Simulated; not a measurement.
## Run report: HCl, geometry relaxation

System: HCl.
Method: RKS PBE0-D4/def2-TZVP.

Figures and captions count atoms from 1; the log counts them from 0 in places.

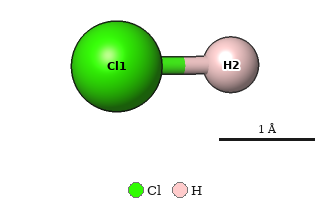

**Figure 1.** The input geometry (ball-and-stick view, seen at a tilt; atoms are numbered from 1 in the order of the input). Bond lengths as drawn: Cl–H 1.28 Å.

**Input file**
```yaml
crystal:
  periodic: [false, false, false]
  atoms:
    - {symbol: Cl, position_ang: [0.121832, 0.118731, -1.592663]}
    - {symbol: H, position_ang: [-0.092553, -0.331109, -2.770925]}
basis:
  gaussian: {orbitals: def2-TZVP}
hamiltonian: {xc: pbe0, dispersion: d4}
relax: {f_tol: 0.005, max_steps: 200}
```

Run as:
```bash
dft run in.yaml --threads 4 --pin off --events-out ev --progress --plain --max-ram 9574MiB
```

**Output**
```
Functional definition: PBE0
  name "PBE0"
  cite "Adamo & Barone, J. Chem. Phys. 110, 6158 (1999) doi:10.1063/1.478522"
  cite "Perdew, Burke & Ernzerhof, Phys. Rev. Lett. 77, 3865 (1996) doi:10.1103/PhysRevLett.77.3865"
  parent pbe
  parameter a = 0.25
  parameter kappa = 0.804
  parameter beta = 0.06672455060314922
  exchange = (1 - a)*pbe_x(kappa = kappa, mu = beta*pi^2/3) + a*exact_x
  correlation = pbe_c(beta = beta)
312 factors; their error is unknown
mean field evaluation 1: about -12535.0602 eV, gradient 9.4e0 eV
mean field evaluation 2: about -12535.1427 eV, gradient 8.7e0 eV
mean field evaluation 4: about -12535.2778 eV, gradient 2.2e-1 eV
mean field evaluation 8: about -12535.3165 eV, gradient 5.6e-4 eV
mean field -12535.31645501 eV, -460.6643829788 hartree, gradient 4.2e-5 eV, S^2 0.000000; 0 other end points of the search recorded, 0 dependent functions left out
the calculation of the forces begins
reference -12535.31647035 eV, -460.6643835428 hartree; 9, 9 occupied and 34, 34 virtual orbitals, 312 factors
relax step   1: F+E_penalty+E_count = -12535.32103326 eV  Δ(F+E_penalty+E_count) = +0.000e0 eV  max|allowed force component| = 1.294e-2 eV/Å  Δτ_max = 0.0000 Å  (21 SCF iters, accepted)
these checks for a lower state are left out or cut short: starts, cluster_reference, orbital_swaps, neighbouring_geometries, increment
312 factors; their error is unknown
mean field evaluation 16: about -12535.3165 eV, gradient 2.5e-5 eV
mean field -12535.31645776 eV, -460.6643830800 hartree, gradient 2.5e-5 eV, S^2 0.000000; 0 other end points of the search recorded, 0 dependent functions left out
the calculation of the forces begins
reference -12535.31647311 eV, -460.6643836439 hartree; 9, 9 occupied and 34, 34 virtual orbitals, 312 factors
relax step   2: F+E_penalty+E_count = -12535.32103581 eV  Δ(F+E_penalty+E_count) = -2.549e-6 eV  max|allowed force component| = 5.271e-3 eV/Å  Δτ_max = 0.0001 Å  (16 SCF iters, accepted)
these checks for a lower state are left out or cut short: starts, cluster_reference, orbital_swaps, neighbouring_geometries, increment
312 factors; their error is unknown
mean field -12535.31645841 eV, -460.6643831038 hartree, gradient 1.7e-5 eV, S^2 0.000000; 0 other end points of the search recorded, 0 dependent functions left out
the calculation of the forces begins
reference -12535.31647375 eV, -460.6643836677 hartree; 9, 9 occupied and 34, 34 virtual orbitals, 312 factors
relax step   3: F+E_penalty+E_count = -12535.32103631 eV  Δ(F+E_penalty+E_count) = -5.059e-7 eV  max|allowed force component| = 5.126e-6 eV/Å  Δτ_max = 0.0001 Å  (16 SCF iters, accepted)
312 factors; their error is unknown
mean field evaluation 32: about -12535.3165 eV, gradient 5.6e-4 eV
```

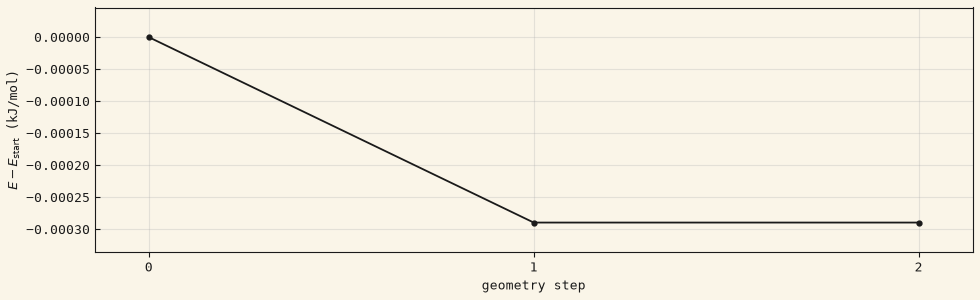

**Figure 2.** Progress of the relaxation, step by step (the first geometry is step 0 here and step 1 in the log). No atom moves by more than 0.005 Å after the best rigid fit. The energy falls by next to nothing (0.0 kJ/mol) in 2 geometry steps. The largest force component goes from 0.013 to under 0.0001 eV/Å.

```
mean field -12535.31645841 eV, -460.6643831038 hartree, gradient 2.1e-5 eV, S^2 0.000000; 1 other end points of the search recorded, 0 dependent functions left out
the calculation of the forces begins
reference -12535.31647375 eV, -460.6643836677 hartree; 9, 9 occupied and 34, 34 virtual orbitals, 312 factors
Total energy: -12535.32105166 eV, -460.6645519027 hartree
Atom 0 at     0.121796     0.118655    -1.592863 Å, force     0.000001     0.000002     0.000005 eV/Å
Atom 1 at    -0.092517    -0.331033    -2.770725 Å, force    -0.000001    -0.000002    -0.000005 eV/Å
Dipole moment:    -0.044009    -0.092343    -0.241873 e Å
```

**Trajectory as extended XYZ (Å, eV, eV/Å), 3 frames, from step=1 to step=3**
```
2
Properties=species:S:1:pos:R:3:forces:R:3 step=1 energy=-12535.32103
Cl    0.1218    0.1187   -1.5927   -0.0024  -0.0049  -0.0129
H    -0.0926   -0.3311   -2.7709    0.0024   0.0049   0.0129
2
Properties=species:S:1:pos:R:3:forces:R:3 step=2 energy=-12535.32104
Cl    0.1218    0.1187   -1.5928   -0.0010  -0.0020  -0.0053
H    -0.0925   -0.3311   -2.7708    0.0010   0.0020   0.0053
2
Properties=species:S:1:pos:R:3:forces:R:3 step=3 energy=-12535.32104
Cl    0.1218    0.1187   -1.5929    0.0000   0.0000   0.0000
H    -0.0925   -0.3310   -2.7707    0.0000   0.0000   0.0000
```

**Results in brief**

- outcome: converged
- total energy: −12535.3211 eV
- mean-field energy: −12535.3165 eV
- dispersion energy: −0.0046 eV
- SCF solution under orbital rotations: stable
- largest force (length of the vector) at the end: under 0.001 eV/Å
- dipole moment: 1.26 D
- hardware: 4 threads of Arm Neoverse N1, 15 GiB of memory available, shared host
- wall time: 0.75 s (CPU time 2 s)
- peak memory: 0.42 GiB
